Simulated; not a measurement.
# Sb_i (4-fold void) (0) in a 88-atom cell of Li5SbO5 (C2/m), part 2 of 2

Wanted: the geometry of Sb_i (4-fold void) at charge 0 in Li5SbO5 (C2/m), and the states that it brings. We take a cell of 88 host atoms with 1 Sb put in.

Plane-wave PAW DFT, PBEsol; relaxation and single points of a defect supercell.

So far: The structure; Geometry, PBEsol.

## 2. Geometry, PBEsol (continued)

Level of this step: plane-wave PAW DFT, PBEsol; relaxation of all atoms of a defect supercell.

Relaxation path:

```tsv
step	energy less that of the first step (eV)	largest force component (eV/Å)
1	0.0000	4.6184
2	-3.1327	2.1272
3	-4.2159	0.9302
4	-4.7032	0.3619
5	-5.0059	0.4214
6	-5.1594	0.2114
7	-5.1990	0.1320
8	-5.2281	0.0336
9	-5.2319	0.0510
10	-5.2329	0.0078
```

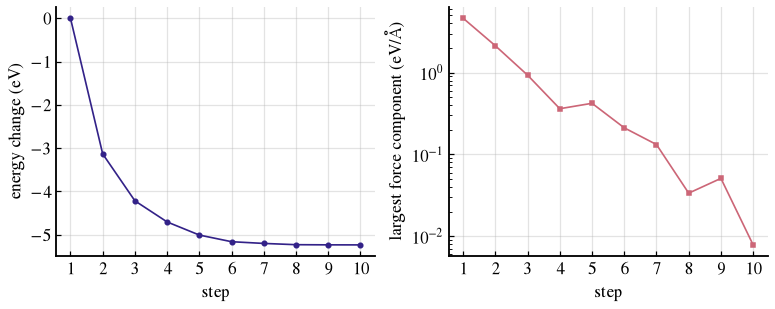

Energy and largest force along the relaxation.

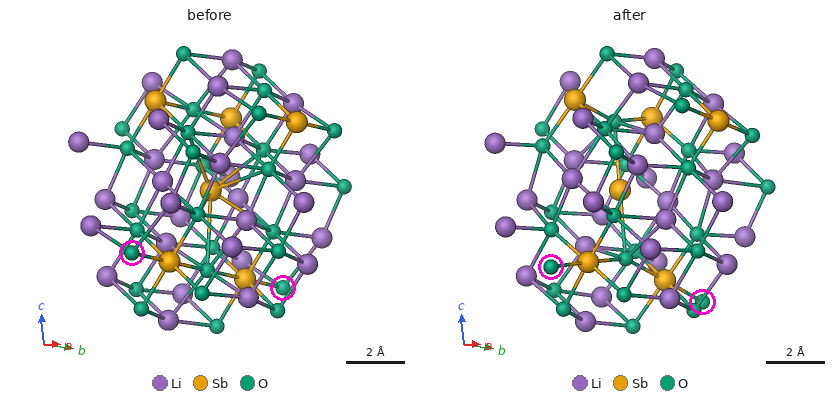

Before and after: the atoms that start within 5 Å of the centre. O74, which moves most, is ringed if it is among them.

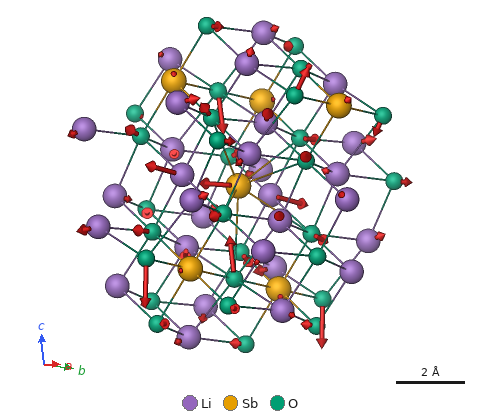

Displacements in the relaxation from the typed sites near the centre, exaggerated, the mean shift taken out; the longest in the cell stands for 0.49 Å.

The atoms that moved most (Å, from the sites as typed, ahead of the random displacement, the mean shift of all atoms taken out):

```tsv
atom	dx	dy	dz	length
O74	0.097	-0.002	-0.481	0.490
O85	-0.087	0.002	0.482	0.489
Li46	-0.041	-0.478	0.019	0.480
Li24	0.053	0.477	-0.019	0.480
Sb89	-0.479	-0.001	-0.017	0.479
O19	0.165	-0.003	-0.405	0.437
O8	-0.155	0.002	0.405	0.434
O63	0.118	-0.013	0.274	0.298
```

The largest force component ends at 0.0078 eV/Å, within the tolerance of 0.02 eV/Å. The energy fell by 5.23 eV, counted from the randomly displaced start.

Neighbours of Sb89 at the end:

```tsv
atom	distance (Å)
Li3	2.464
Li4	2.464
O19	2.465
O8	2.466
Li46	2.492
Li24	2.492
Li1	2.564
Li5	2.564
```

## 3. Levels and charges at this geometry

The relaxed structure is kept and the sampling changed to a 2×2×2 shifted mesh. This run also reports how far each state near the gap is spread, and the spin density at the nuclei.

The sampling is now a 2×2×2 shifted mesh.

q0_M1.point/input.yaml reads:

```yaml
crystal:
  checkpoint: "../q0_M1.relax.run"
  host: checkpoint
basis:
  ecutwfc: 420
  xc_grid: 2
hamiltonian:
  xc: pbesol
kpoints:
  mp_grid: { grid: [2, 2, 2], shift: [0.5, 0.5, 0.5] }
magnetization:
  spin_polarized: true
  initial_magnetization: 1
  spin_locking: { lock_magnetization: hard }
scf:
  occupations: { method: fermi_dirac, width: 0.01 }
  max_iter: 80
output:
  forces: true
  eigenvalues: true
  charged_corrections:
    epsilon: [3.28, 3.42, 3.24]
    static_epsilon: [[14.06, 0.0, 0.71], [0.0, 11.71, 0.0], [0.71, 0.0, 10.3]]
    defect_position: [0.275317, 0.275317, 0.25163]
  eigenstates: { localisation: true }
  populations: true
  efg: {}
checkpoint:
  read: "../q0_M1.relax.run"
  write: "../q0_M1.point.run"
  compress: false
  write_wavefunctions: false
  write_every: 100000
```

The run is started by

```bash
$ dft run input.yaml --threads 4 --pin off --max-ram 7536MiB --backend cpu --events-out ev --progress --plain --runs-dir out
```

Numbers of over 12 decimals in the logs are rounded to 6 here.

The log of the run:

```text
[...]
crystal.checkpoint: the structure is that of <dir>, a `relax` run, at its step 10: its result, under pbesol at a charge of 0 e; 89 atoms read, 0 with a starting moment; crystal.structure_sha256 for this input is
Sb: output.efg is read without spin–orbit coupling, which moves field gradients at and beside such atoms by some per cent and up to a factor of two; PAW files take it under magnetization.noncollinear and magnetization.spin_orbit
[...]
Crystal: 89 atoms, lattice volume = 855.080 Å³
Basis set: ecut = 420 eV, 16739 PW (Γ), exchange–correlation on 144×144×160 points (8 copies of the dense FFT grid, shifted against one another)
Bands: 337, of which v1, the nominal top of the filled ones, is band 248 counted from 1 (247 counted from 0)
Symmetry: 1 space group operations
[...]
k-points: 4 of 8 (time reversal used)
[...]
Stability of the state it starts from, as read at its close in the collinear treatment: not read negative (Ritz values of 1 − χ₀K, real part plus size of imaginary part, from 1.1 to 1.3, by its mixing steps under no symmetry); [...]
Starting moments: Σ|m| = 1 μB on 89 of 89 sites; this step starts from the density that it was given
[...]
iter 1 solved again at ethr=1.33e-6 eV; its pass at ethr=3.10e-3 eV (dr2=6.59e-3 eV) is discarded
[...]
SCF iter   8: F=-88287.203354 eV  HF=-88287.203354 eV  |F-HF|=7.25e-9  |Δ(HF+E_count)|=   7.06e-8  Δρ=7.82e-7 (↑7.75e-7 ↓7.82e-7)  dr2=2.28e-8  dr2_m=2.42e-10  M=1.000 μB ∫|m|=1.082 μB  ethr=2.02e-11  ⟨swp⟩=12.2  Hψ=13642  notcnv=0
SCF 1 converged in 8 iterations: F = -88287.203354 eV  dr2 = 2.28e-8
[...]
SCF converged after 8 iterations
[...]
Magnetization: 1.0000 μB (248.0000 up, 247.0000 down)
Absolute magnetization: 1.0869 μB (∫|ρ↑−ρ↓|, with the PAW one-centre terms)
[...]
Per-site moments (μB) at R_I (Å): [(-0.000475823, 0.768654), (-1.9923821638071405e-5, 0.815707), (-0.00060741, 0.783537), [... 86 left out ...]
Free energy (F): -88287.203354 eV
[...]
Internal energy: -88287.203354 eV  (E = F + TS)
E sigma→0 (E₀):  -88287.203354 eV
Fermi energy:    8.380158 (↑ 8.342493, ↓ 8.380162) eV
[...]
--- Forces (eV/Å), atoms counted from 1 ---
  atom   1  Li     0.00916275     0.00249352    -0.01021972
  atom   2  Li     0.00200870    -0.00390864    -0.00256082
  atom   3  Li    -0.00084863    -0.00584752    -0.00982093
  atom   4  Li    -0.00004739     0.00570296     0.00973125
  atom   5  Li    -0.00885322    -0.00444955     0.01061170
  [... 2 atoms left out ...]
  atom   8  O      0.01401044    -0.00049053    -0.02090978
  atom   9  O      0.06098719     0.00222233     0.05008521
  [... 9 atoms left out ...]
  atom  19  O     -0.01293256     0.00280055     0.02008764
  [... 4 atoms left out ...]
  atom  24  Li    -0.01025213     0.00130337    -0.00060706
  [... 7 atoms left out ...]
  atom  32  O     -0.00885991    -0.00938160    -0.03356275
  [... 13 atoms left out ...]
  atom  46  Li     0.00939871    -0.00112326     0.00227201
  [... 42 atoms left out ...]
  atom  89  Sb    -0.00061387     0.00009113     0.00156199
  max |Σ_I F_I| component: 1.96e-6 eV/Å
--- PAW observables at the nuclei: V_zz in 10²¹ V/m², potentials from the cell's mean, atoms counted from 1 ---
  [... 4 lines on atoms farther from the defect left out ...]
  atom   3  Li V_zz =    -0.147752   η = 0.9018   by run symmetry: allowed
            electrostatic potential = -169.968848 V   contact ρ = 93.131223 e/Å³   contact ρ_s (e/Å³): all electrons -0.006155, valence -0.006154
  atom   4  Li V_zz =    -0.147620   η = 0.9036   by run symmetry: allowed
[...]
atom   5  Li V_zz =    -0.122707   η = 0.8229   by run symmetry: allowed
[...]
atom   8  O  V_zz =    +8.037508   η = 0.8732   by run symmetry: allowed
[...]
atom   9  O  V_zz =    +7.961745   η = 0.1858   by run symmetry: allowed
[...]
atom  19  O  V_zz =    +8.032889   η = 0.8757   by run symmetry: allowed
[...]
atom  24  Li V_zz =    +0.338857   η = 0.3954   by run symmetry: allowed
[...]
atom  32  O  V_zz =    +8.529792   η = 0.2858   by run symmetry: allowed
[...]
atom  46  Li V_zz =    +0.339085   η = 0.3880   by run symmetry: allowed
[...]
atom  89  Sb V_zz =  -109.062950   η = 0.9971   by run symmetry: allowed
[...]
--- Band table (eV; the first three rows and the last of 8) ---
[...]
[... further k-points left out ...]
--- Löwdin populations: 89 sites ---
  site symbol       q [e]    m [muB]
     0     Li      2.2814    -0.0015
     1     Li      2.2421    -0.0001
     2     Li      2.2871    -0.0016
     3     Li      2.2871    -0.0016
     4     Li      2.2815    -0.0015
  [... 2 atoms left out ...]
     7      O      6.8909    -0.0048
     8      O      7.0620     0.0011
  [... 9 atoms left out ...]
    18      O      6.8907    -0.0048
  [... 4 atoms left out ...]
    23     Li      2.2730     0.0080
  [... 7 atoms left out ...]
    31      O      7.0391     0.0263
  [... 13 atoms left out ...]
    45     Li      2.2730     0.0080
  [... 42 atoms left out ...]
    88     Sb     15.1500     0.7678
  spilling = 0.009273 (of n_electrons = 495.000000)
```

Run time: 2.9 min. Hardware: 4 threads of AMD EPYC 7R32 (Zen 2), shared host; peak memory 5.8 GiB; 11 min of CPU time.

Under PBEsol at a 2×2×2 shifted mesh the largest force component on this structure is 0.06 eV/Å.

From eigenstates.tsv, first k-point; energies on the run's zero. The participation number counts the atoms that a state is spread over, of 89; bands count from 0.

```tsv
spin	band	energy (eV)	occupation	participation	largest share on	share
down	241	5.209	1.00	35.2	O75	0.05
down	242	5.221	1.00	30.8	O21	0.07
down	243	5.248	1.00	31.2	O30	0.06
down	244	5.271	1.00	38.5	O29	0.05
down	245	5.280	1.00	28.6	O41	0.07
down	246	8.041	1.00	5.6	Sb89	0.40
down	247	8.722	0.00	4.5	Sb89	0.44
down	248	9.010	0.00	63.6	Sb28	0.03
down	249	9.243	0.00	55.7	Sb89	0.04
down	250	9.432	0.00	53.8	Sb72	0.04
down	251	9.623	0.00	40.4	Sb17	0.05
up	242	5.215	1.00	27.9	O21	0.07
up	243	5.238	1.00	35.8	O30	0.05
up	244	5.254	1.00	37.8	O52	0.04
up	245	5.274	1.00	24.4	O41	0.08
up	246	7.863	1.00	5.0	Sb89	0.42
up	247	7.894	1.00	5.4	Sb89	0.41
up	248	8.993	0.00	62.4	Sb28	0.04
up	249	9.211	0.00	52.8	Sb89	0.05
up	250	9.424	0.00	53.5	Sb72	0.04
up	251	9.609	0.00	38.6	Sb17	0.06
up	252	10.186	0.00	8.5	Sb89	0.30
```

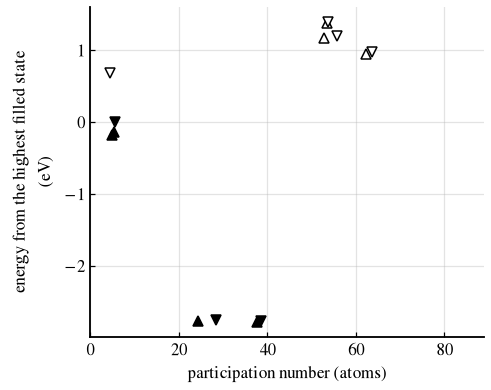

States next to the filling edge at the first k-point: energy against spread. Filled marks are occupied, open marks empty; triangles up and down are the spins.

Under PBEsol at the first k-point of a 2×2×2 shifted mesh, the highest filled state is spin down, spread over 6 of 89 atoms, and the lowest empty one, 0.68 eV above it, is spin down, spread over 5 of 89 atoms.

Valence electrons by atom (Löwdin), nearest atoms first, with the excess over far atoms of the same element, which can also hold differences between inequivalent host sites (the log counts sites from 0):

```tsv
atom	distance from the centre (Å)	electrons	excess
Sb89	0.48	15.150	2.270
Li5	2.12	2.281	0.025
Li3	2.23	2.287	0.030
O8	2.37	6.891	-0.156
Li24	2.53	2.273	0.016
Li46	2.55	2.273	0.016
O19	2.64	6.891	-0.156
Li4	2.76	2.287	0.030
```

The largest moments in the atoms' spheres: Sb89 0.24, O33 0.03, O29 0.03, O31 0.03, O32 0.03, O51 0.02 μB.

Isotropic hyperfine couplings from the contact spin densities (Fermi contact term with core polarisation, no dipolar part), the largest:

```tsv
atom	isotope	distance from the centre (Å)	contact spin density (e/Å³)	A (MHz)
Sb89	121Sb	0.48	-1.51	-241.2
Sb6	121Sb	5.26	-0.154	-24.6
Sb83	121Sb	4.46	-0.154	-24.5
O33	17O	3.19	0.208	-18.6
O29	17O	2.93	0.207	-18.6
Li24	7Li	2.53	0.0681	17.5
Li46	7Li	2.55	0.0679	17.5
O51	17O	2.93	0.165	-14.8
O55	17O	3.21	0.165	-14.8
O31	17O	3.41	0.161	-14.5
```

## 4. What came out

```yaml
charge: 0
total_moment: 1.00 μB, locked in the input
energy_gained_in_the_first_finished_relaxation_of_this_state_as_set_up: 5.23 eV, from the start as set up
largest_displacement_from_the_places_given_at_the_start: 0.49 Å
neighbours_of_sb89: Li 2.46, Li 2.46, O 2.46, O 2.47, Li 2.49, Li 2.49 Å
highest_filled_state_at_the_first_k_point: spin down, spread over 6 of 89 atoms
lowest_empty_state_at_the_first_k_point: 0.68 eV above it, spin down, spread over 5 of 89 atoms
largest_contact_hyperfine_coupling: -241 MHz (121Sb, Sb89)
```

What this shows: At charge 0 the cell relaxes by 5.23 eV from its start (a figure that depends in part on that start) in its first finished relaxation; after the last one (PBEsol) atoms stand up to 0.49 Å from the places given at the start; at the first k-point the highest filled state is spread over 6 of 89 atoms and the lowest empty one lies 0.68 eV above it. The energy fell by 5.233 eV from the randomly displaced start; against the sites as typed, O74 ends farthest off, by 0.49 Å, once the mean shift is taken out. Atoms in the farther half of the cell moved by 0.11 Å (median): the host may distort by itself, the coarse k-points may move its atoms, or the cell is too small for the defect's strain, so these moves and energies may not be those of an isolated defect. Limits: the images are only 8.1 Å apart; PBEsol makes the gap too small and tends to spread out bound carriers; spin–orbit coupling, which can matter with heavy atoms, is left out.

[Logs are printed without paths, hosts, clocks, repeated set-up lines and the standing remarks that a program may print on its own settings, such as how far it seeks lower states.]

[Hosts, paths, dates, database ids (printed as entryN), source tags and the programs' standing remarks are cut or masked in the printed files.]

[A defect's name tells the site on which it was built; relaxed atoms can leave that site.]

[For some hosts the program warned that the k-mesh of the response run may be too coarse for force constants and the static dielectric constant; such warnings are not shown here.]
